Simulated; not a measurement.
# Reflectivity of CaO

Lime (CaO) in the cubic space group Fm3̄m; a = 4.813 Å. The run used PBE, for independent particles, on a mesh of 10 × 10 × 10 k-points, with Gaussian lines of 0.25 eV full width. The curve follows from the dielectric function.

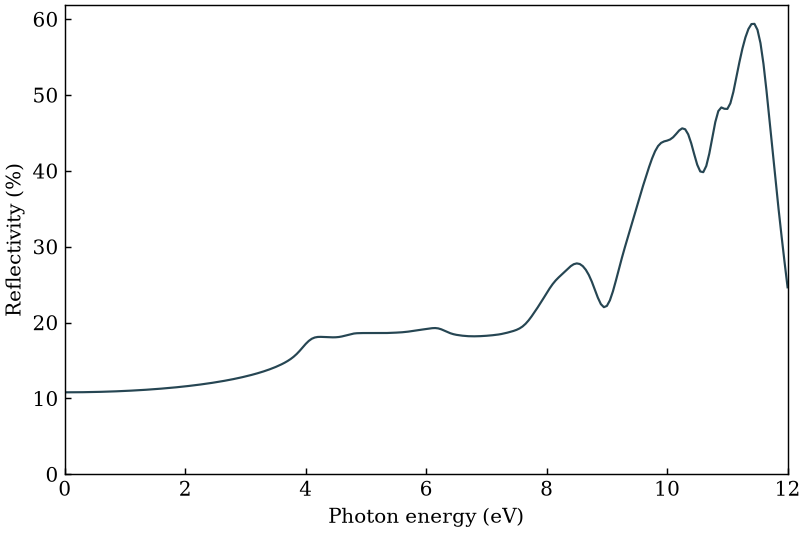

At normal incidence a surface in air reflects 11.6 % of light of 2.0 eV. In the range shown reflectivity peaks at 11.4 eV with 59 %.

Small bumps, above all near the onset, can be left over from the k-mesh. Excitons, which would raise the index near the gap, are left out. Local fields are left out too. The smallest gap of all, 3.66 eV on the mesh, is indirect; the weak absorption that sets in there needs phonons and is missing here. Since PBE tends to underestimate gaps, a measured index is probably lower.

Values given without a source come from calculations.

Run time: 3.9 s on 4 threads of Intel Xeon Platinum 8488C (Sapphire Rapids), shared host (SCF and optical response, PBE, CaO, 2 atoms, k-mesh 8×8×8, cutoff 420 eV, dense mesh 10×10×10).
